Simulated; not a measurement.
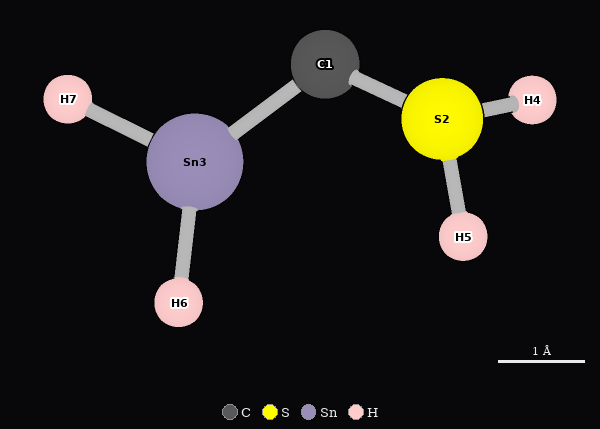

The input geometry (ball-and-stick view, seen at a tilt; atoms are numbered from 1 in the order of the input). Sticks mark near contacts.

CH4SSn: single-point calculation

The run: single-point calculation of CH4SSn. Method and program: RHF-CCSD(T), frozen core/def2-TZVPP.

The geometry comes from this level: PBE0-D4/def2-TZVP.

Input file:
```yaml
crystal:
  periodic: [false, false, false]
  atoms:
    - {symbol: C, position_ang: [-0.071884, -1.042930, 0.121811]}
    - {symbol: S, position_ang: [-1.534159, -0.616266, -0.562137]}
    - {symbol: Sn, position_ang: [1.248933, 0.311939, 0.665405]}
    - {symbol: H, position_ang: [-1.551579, -1.120399, -1.830339]}
    - {symbol: H, position_ang: [-1.712952, 0.666932, -1.073915]}
    - {symbol: H, position_ang: [0.923517, 1.996617, 0.760820]}
    - {symbol: H, position_ang: [2.537403, -0.150914, 1.668085]}
basis:
  gaussian: {orbitals: def2-TZVPP}
correlation: {method: ccsd_t}
```

Hardware: 2 threads of Arm Neoverse V1, 95 GiB of memory available, shared host.

Run as:
```bash
dft run in.yaml --threads 2 --pin off --events-out ev --progress --plain --max-ram 4352MiB
```

What the program printed:
```
Functional definition: HF
  name "HF"
  cite "Fock, Z. Phys. 61, 126 (1930) doi:10.1007/BF01340294"
  parent pbe
  exchange = exact_x
  correlation = 0
1206 factors; integrals over basis functions are off by at most 1.0e-3 eV
mean field evaluation 1: about -17707.8290 eV, gradient 3.5e1 eV
mean field evaluation 2: about -17708.0487 eV, gradient 3.5e1 eV
mean field evaluation 4: about -17711.5411 eV, gradient 4.8e0 eV
mean field evaluation 8: about -17711.6680 eV, gradient 5.9e-1 eV
mean field evaluation 16: about -17711.6740 eV, gradient 1.7e-6 eV
mean field evaluation 32: about -17703.9396 eV, gradient 1.9e1 eV
mean field evaluation 64: about -17704.1095 eV, gradient 4.1e-3 eV
mean field -17711.67400232 eV, -650.8920141814 hartree, gradient 2.0e-6 eV, S^2 0.000000; 1 other end points of the search recorded, 0 dependent functions left out; unrestricted orbitals would lower it
10 core orbitals not correlated: weight in the atoms' cores, before any rotation towards them, 1.000 or more for the frozen orbitals, at most 0.000 for the correlated occupied ones
reference -17711.67400232 eV, -650.8920141814 hartree; 14, 14 occupied and 155, 155 virtual orbitals, 1206 factors
second order -19.00181670 eV of doubles, -0.00000000 eV of singles
cycle   1  -18.69338126 eV  change    3.1e-1 eV  update   1.3e-1
cycle   2  -19.33386965 eV  change   -6.4e-1 eV  update   4.7e-2
cycle   3  -19.49123436 eV  change   -1.6e-1 eV  update   2.3e-2
cycle   4  -19.47916683 eV  change    1.2e-2 eV  update   6.7e-3
cycle   5  -19.47763438 eV  change    1.5e-3 eV  update   3.6e-3
cycle   6  -19.47857658 eV  change   -9.4e-4 eV  update   1.2e-3
cycle   7  -19.47846151 eV  change    1.2e-4 eV  update   6.1e-4
cycle   8  -19.47856509 eV  change   -1.0e-4 eV  update   2.3e-4
cycle   9  -19.47863913 eV  change   -7.4e-5 eV  update   9.2e-5
cycle  10  -19.47859958 eV  change    4.0e-5 eV  update   3.2e-5
cycle  11  -19.47859124 eV  change    8.3e-6 eV  update   1.5e-5
```

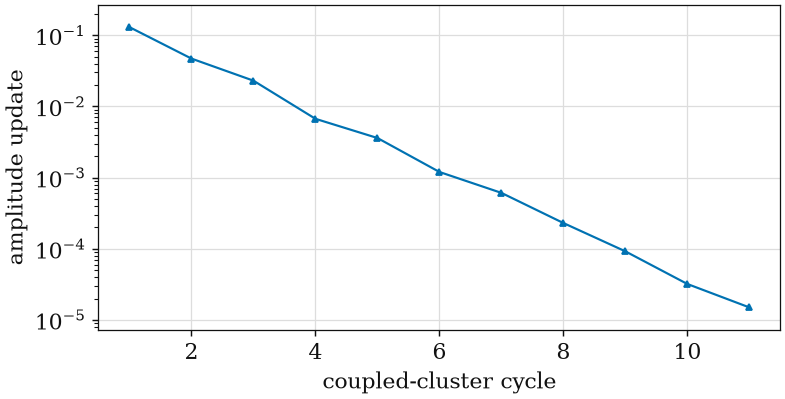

Convergence of the coupled-cluster equations: amplitude update against the coupled-cluster cycle. The residual falls at every step.

```
perturbative correction -0.95224795 eV, -0.0349944669 hartree
Total energy: -17732.10484151 eV, -651.6428336732 hartree
```

Key numbers:

| quantity | value |
| --- | --- |
| outcome | converged |
| total energy | −17732.1048 eV |
| mean-field energy | −17711.6740 eV |
| CCSD correlation | −19.4786 eV |
| (T) correction | −0.9522 eV |
| T1 diagnostic | 0.017 |
| SCF solution under orbital rotations | stable within restricted orbitals |
| wall time | 91 s (CPU time 3 min) |
| peak memory | 1.8 GiB |
